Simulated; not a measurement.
# Al3Cu: a listed cell, distorted in several ways, part 2 of 2

Aim: see how energy, forces, stress and gap of Al3Cu answer to moves of single atoms, random distortions, further strains and shifts, distortions that keep the symmetry, other functionals. Nothing is relaxed unless a step says so.

DFT PBE, scalar-relativistic, plane waves, PAW. The steps go on from the part before.

### Step 6. A random distortion, cell strained

The change: strain xx, yy, zz, yz, xz, xy = -1.3, -1.5, -3.4, -2.0, +3.0, +0.4 %; atoms moved by 0.03 Å root mean square, at most 0.04 Å.

input.yaml

```yaml
crystal:
  lattice:
    - [2.7429529761, 0.0108357812, 0.0833521629]
    - [0.0108357812, 2.7380074145, -0.0567072548]
    - [0.2254021023, -0.1533485636, 7.2559190751]
  atoms:
    - { symbol: Al, position: [0.0093794807, 0.002620208, 0.5011792259] }
    - { symbol: Al, position: [0.4938237955, 0.4968111205, 0.2268328946] }
    - { symbol: Al, position: [0.4928700111, 0.5109595236, 0.7725841472] }
    - { symbol: Cu, position: [0.0039267127, -0.0103908521, -0.0005962677] }
basis:
  ecutwfc: 420
kpoints:
  mp_grid: { grid: [14, 14, 6] }
hamiltonian:
  xc: pbe
scf:
  occupations: { method: gaussian, width: 0.1 }
output:
  forces: true
  stress: true
  eigenvalues: true
  populations: true
```

Output, cut to the lines that bear on the results:

```text
Warning: RAYON_NUM_THREADS=1 ignored (pool sized by the plan → 1); use --threads N
[...]
Pseudopotentials: kind: paw
Pseudopotential: Al, paw, valence charge 3, recommended cutoff 420 eV (normal), Al.paw
Pseudopotential: Cu, paw, valence charge 19, recommended cutoff 420 eV (normal), Cu.paw
Functional definition: PBE
[...]
Crystal: 4 atoms, lattice volume = 54.417 Å³
Basis set: ecut = 420 eV, 1085 PW (Γ), exchange–correlation on 40×40×100 points (8 copies of the dense FFT grid, shifted against one another)
Bands: 18, of which v1, the nominal top of the filled ones, is band 14 counted from 1 (13 counted from 0)
Symmetry: 1 space group operations
Space group: P1 (ITA 1), of the structure as read, at distance tolerance 3.8e-5 Å
k-points: 592 of 1176 (time reversal used)
[...]
E sigma→0 (E₀):  -8237.757636 eV
Entropy (-TS):   -0.006293 eV (-1.573 meV/atom)
Fermi energy:    11.349006 eV
[...]
--- Forces (eV/Å), atoms counted from 1 ---
  atom   1  Al    -0.09463104     0.02411477    -0.02482256
  atom   2  Al    -0.00007262     0.05595998    -0.08830778
  atom   3  Al     0.25839430    -0.27146312    -0.00726716
  atom   4  Cu    -0.16368885     0.19138716     0.12040036
[...]
--- Stress (GPa, compression-positive) ---
       10.600162      -0.792882      -4.859816
       -0.792882      11.195700       3.502377
       -4.859817       3.502378      16.610454
  P = ⅓ Tr σ = 12.8021 GPa (128.021 kbar)
--- Band table (eV; the first three rows and the last of 592) ---
  k-point 0: bands = ["-102.5261", "-59.9477", "-59.8459", "-59.8399", "-0.4753", "2.1798", "2.4990", "6.5386", "6.6934", "7.4832", "7.5215", "7.9382", "9.7749", "12.4134", "17.3856", "17.8968", "17.9625", "18.9249"]
[...]
--- Löwdin populations: 4 sites ---
  site symbol       q [e]
     0     Al      2.9384
     1     Al      3.2442
     2     Al      3.2405
     3     Cu     18.3409
  spilling = 0.008428 (of n_electrons = 28.000000)
```

Wall time 33 s (1 thread of an x86-64 CPU, shared host); peak memory 0.85 GiB.

By site:

| atom | Löwdin electrons |
| --- | --- |
| Al1 | 2.94 |
| Al2 | 3.24 |
| Al3 | 3.24 |
| Cu4 | 18.34 |

The Löwdin counts miss 0.24 of the 28 electrons, which the atomic orbitals do not span, so they are no charges.

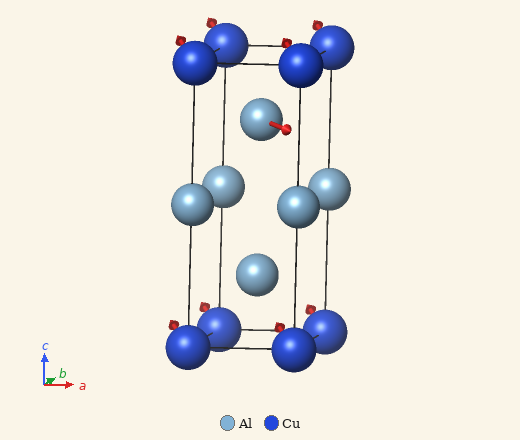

The distorted cell with the forces as red arrows; the longest stands for 0.37 eV/Å.

### Step 7. Another functional, on a distorted cell: r2SCAN

What differs from the listed cell: strain xx, yy, zz, yz, xz, xy = +7.2, +7.2, -1.8, +0.0, +0.0, +0.0 %; atoms moved by 0.10 Å root mean square, at most 0.14 Å.

input.yaml

```yaml
crystal:
  lattice:
    - [2.9776448827, 0.0, 0.0]
    - [0.0, 2.9776448827, 0.0]
    - [0.0, 0.0, 7.3759832616]
  atoms:
    - { symbol: Al, position: [0.0, 0.0, 0.5] }
    - { symbol: Al, position: [0.5, 0.5, 0.2072929673] }
    - { symbol: Al, position: [0.5, 0.5, 0.7927070327] }
    - { symbol: Cu, position: [0.0, 0.0, 0.0] }
basis:
  ecutwfc: 500
kpoints:
  mp_grid: { grid: [16, 16, 6] }
hamiltonian:
  xc: r2scan
scf:
  occupations: { method: gaussian, width: 0.1 }
output:
  forces: true
  stress: true
  eigenvalues: true
```

Output, cut to the lines that bear on the results:

```text
Warning: RAYON_NUM_THREADS=1 ignored (pool sized by the plan → 1); use --threads N
[...]
Pseudopotentials: kind: paw
Pseudopotential: Al, paw, valence charge 3, recommended cutoff 500 eV (meta_gga), Al.paw
Pseudopotential: Cu, paw, valence charge 19, recommended cutoff 500 eV (meta_gga), Cu.paw
Functional definition: r2SCAN
[...]
Crystal: 4 atoms, lattice volume = 65.398 Å³
Basis set: ecut = 500 eV, 1683 PW (Γ), exchange–correlation on 96×96×216 points (64 copies of the dense FFT grid, shifted against one another)
Bands: 18, of which v1, the nominal top of the filled ones, is band 14 counted from 1 (13 counted from 0)
Symmetry: 16 space group operations
Space group: P4/mmm (ITA 123), of the structure as read, at distance tolerance 4.0e-5 Å
k-points: 180 of 1536
[...]
SCF converged after 8 iterations
Free energy (F): -8252.478778 eV
[...]
E sigma→0 (E₀):  -8252.475250 eV
Entropy (-TS):   -0.007055 eV (-1.764 meV/atom)
Fermi energy:    8.926010 eV
[...]
--- Forces (eV/Å), atoms counted from 1 ---
  atom   1  Al    -0.00000000     0.00000000     0.00000000
  atom   2  Al     0.00000000     0.00000000     0.42540726
  atom   3  Al     0.00000000     0.00000000    -0.42540726
  atom   4  Cu     0.00000000     0.00000000     0.00000000
[...]
--- Stress (GPa, compression-positive) ---
      -10.368616       0.000000       0.000000
        0.000000     -10.368616       0.000000
        0.000000       0.000000      -3.789856
  P = ⅓ Tr σ = -8.1757 GPa (-81.757 kbar)
--- Band table (eV; the first three rows and the last of 180) ---
  k-point 0: bands = ["-108.5296", "-64.3421", "-64.3348", "-64.3348", "-2.2267", "0.6574", "0.7052", "4.4457", "4.7570", "5.1902", "5.1902", "5.4618", "8.5197", "10.6166", "14.2339", "14.2339", "15.0428", "16.7656"]
[...]
```

Run time: 13 s. Hardware: 1 thread of an x86-64 CPU, shared host; peak memory 0.68 GiB.

### Step 8. A change within the space group

The change: strain xx, yy, zz, yz, xz, xy = -4.2, -4.2, -1.2, +0.0, +0.0, +0.0 %; atoms moved by 0.25 Å root mean square, at most 0.35 Å.

input.yaml

```yaml
crystal:
  lattice:
    - [2.6612122884, 0.0, 0.0]
    - [0.0, 2.6612122884, 0.0]
    - [0.0, 0.0, 7.4218901565]
  atoms:
    - { symbol: Al, position: [0.0, 0.0, 0.5] }
    - { symbol: Al, position: [0.5, 0.5, 0.2731718667] }
    - { symbol: Al, position: [0.5, 0.5, 0.7268281333] }
    - { symbol: Cu, position: [0.0, 0.0, 0.0] }
basis:
  ecutwfc: 420
kpoints:
  mp_grid: { grid: [16, 16, 6] }
hamiltonian:
  xc: pbe
scf:
  occupations: { method: gaussian, width: 0.1 }
output:
  forces: true
  stress: true
  eigenvalues: true
```

Output, cut to the lines that bear on the results:

```text
Warning: RAYON_NUM_THREADS=1 ignored (pool sized by the plan → 1); use --threads N
[...]
Pseudopotentials: kind: paw
Pseudopotential: Al, paw, valence charge 3, recommended cutoff 420 eV (normal), Al.paw
Pseudopotential: Cu, paw, valence charge 19, recommended cutoff 420 eV (normal), Cu.paw
Functional definition: PBE
[...]
Crystal: 4 atoms, lattice volume = 52.562 Å³
Basis set: ecut = 420 eV, 1029 PW (Γ), exchange–correlation on 36×36×100 points (8 copies of the dense FFT grid, shifted against one another)
Bands: 18, of which v1, the nominal top of the filled ones, is band 14 counted from 1 (13 counted from 0)
Symmetry: 16 space group operations
Space group: P4/mmm (ITA 123), of the structure as read, at distance tolerance 3.7e-5 Å
k-points: 180 of 1536
[...]
SCF iter   1: F=—  HF=-8236.706035 eV  |F-HF|=—  |Δ(HF+E_count)|=         —  Δρ=4.84e-3  dr2=6.62e-2  ethr=1.77e-3  ⟨swp⟩=6.1  Hψ=17560  notcnv=0
[...]
SCF converged after 7 iterations
Free energy (F): -8236.696963 eV
[...]
E sigma→0 (E₀):  -8236.693931 eV
Entropy (-TS):   -0.006065 eV (-1.516 meV/atom)
Fermi energy:    11.629745 eV
[...]
--- Forces (eV/Å), atoms counted from 1 ---
  atom   1  Al    -0.00000000     0.00000000     0.00000000
  atom   2  Al    -0.00000000     0.00000000    -3.11036502
  atom   3  Al    -0.00000000     0.00000000     3.11036502
  atom   4  Cu    -0.00000000    -0.00000000     0.00000000
[...]
--- Stress (GPa, compression-positive) ---
       21.493339       0.000000       0.000000
        0.000000      21.493339       0.000000
        0.000000       0.000000      22.453442
  P = ⅓ Tr σ = 21.8134 GPa (218.134 kbar)
--- Band table (eV; the first three rows and the last of 180) ---
  k-point 0: bands = ["-101.4741", "-58.8829", "-58.8018", "-58.8018", "-0.9594", "2.0155", "3.2756", "7.5586", "7.5932", "8.7191", "8.7191", "9.1273", "9.5628", "12.1415", "16.9155", "18.2322", "18.2322", "19.6820"]
[...]
```

It took 5.1 s on 1 thread of an x86-64 CPU, shared host; peak memory 0.47 GiB.

### Step 9. A change within the space group

What differs from the listed cell: strain xx, yy, zz, yz, xz, xy = -1.4, -1.4, +0.1, +0.0, +0.0, +0.0 %; atoms moved by 0.03 Å root mean square, at most 0.04 Å.

input.yaml

```yaml
crystal:
  lattice:
    - [2.738285255, 0.0, 0.0]
    - [0.0, 2.738285255, 0.0]
    - [0.0, 0.0, 7.5176109159]
  atoms:
    - { symbol: Al, position: [0.0, 0.0, 0.5] }
    - { symbol: Al, position: [0.5, 0.5, 0.2204687472] }
    - { symbol: Al, position: [0.5, 0.5, 0.7795312528] }
    - { symbol: Cu, position: [0.0, 0.0, 0.0] }
basis:
  ecutwfc: 420
kpoints:
  mp_grid: { grid: [16, 16, 6] }
hamiltonian:
  xc: pbe
scf:
  occupations: { method: gaussian, width: 0.1 }
output:
  forces: true
  stress: true
  eigenvalues: true
```

Output, cut to the lines that bear on the results:

```text
Warning: RAYON_NUM_THREADS=1 ignored (pool sized by the plan → 1); use --threads N
[...]
Pseudopotentials: kind: paw
Pseudopotential: Al, paw, valence charge 3, recommended cutoff 420 eV (normal), Al.paw
Pseudopotential: Cu, paw, valence charge 19, recommended cutoff 420 eV (normal), Cu.paw
Functional definition: PBE
[...]
Crystal: 4 atoms, lattice volume = 56.369 Å³
Basis set: ecut = 420 eV, 1117 PW (Γ), exchange–correlation on 40×40×108 points (8 copies of the dense FFT grid, shifted against one another)
Bands: 18, of which v1, the nominal top of the filled ones, is band 14 counted from 1 (13 counted from 0)
Symmetry: 16 space group operations
Space group: P4/mmm (ITA 123), of the structure as read, at distance tolerance 3.8e-5 Å
k-points: 180 of 1536
[...]
SCF iter   1: F=—  HF=-8237.953129 eV  |F-HF|=—  |Δ(HF+E_count)|=         —  Δρ=2.07e-3  dr2=8.62e-3  ethr=1.77e-3  ⟨swp⟩=6.1  Hψ=17542  notcnv=0
[...]
SCF converged after 7 iterations
Free energy (F): -8237.952090 eV
[...]
E sigma→0 (E₀):  -8237.948259 eV
Entropy (-TS):   -0.007662 eV (-1.916 meV/atom)
Fermi energy:    10.857794 eV
[...]
--- Forces (eV/Å), atoms counted from 1 ---
  atom   1  Al    -0.00000000     0.00000000     0.00000000
  atom   2  Al    -0.00000000     0.00000000     0.27134098
  atom   3  Al    -0.00000000     0.00000000    -0.27134098
  atom   4  Cu    -0.00000000     0.00000000     0.00000000
[...]
--- Stress (GPa, compression-positive) ---
        8.022949       0.000000       0.000000
        0.000000       8.022949       0.000000
        0.000000       0.000000       7.419854
  P = ⅓ Tr σ = 7.8219 GPa (78.219 kbar)
--- Band table (eV; the first three rows and the last of 180) ---
  k-point 0: bands = ["-102.9645", "-60.3715", "-60.2874", "-60.2874", "-0.6832", "1.7873", "2.0537", "6.1133", "6.2027", "7.0820", "7.0820", "7.5009", "8.8991", "11.3011", "17.2778", "17.7579", "17.7579", "18.7911"]
[...]
```

It took 6 s on 1 thread of an x86-64 CPU, shared host; peak memory 0.48 GiB.

### Step 10. All points side by side

What follows sums up all 2 parts.

```
step                                             case  energy (meV/atom)  pressure (GPa)  largest force (eV/Å)  gap on the mesh (eV)
   2                  a change within the space group               +0.0            -2.6                  0.82                  0.00
   3           random moves and strain, cell strained              -9.7*             2.7                  0.91                  0.00
   4                   a distortion of lower symmetry             +14.0*            -5.7                  0.08                  0.00
   5                                   one atom moved             -38.9*             4.1                  0.19                  0.00
   6               a random distortion, cell strained             +31.7*            12.8                  0.37                  0.00
   7  another functional, on a distorted cell: r2SCAN                n/a            -8.2                  0.43                  0.00
   8                  a change within the space group             +297.7            21.8                  3.11                  0.00
   9                  a change within the space group              -15.9             7.8                  0.27                  0.00
```

Energies are counted from step 2, with the smearing taken to zero; a star marks another k mesh, which can shift energies by itself, so starred rows don't rank against the others. Other atoms or functionals have another zero of energy (n/a). A gap of 0.00 means none on the mesh at this level.

**Reading.** Among the distorted cells of the listed formula and level the largest force, 3.11 eV/Å, comes in step 8, shared by 2 atoms. The pressure is 21.8 GPa in the smallest cell and -5.7 GPa in the largest; between them shape and moved atoms count too. The distorted cells of the listed formula and level show no gap on the mesh.
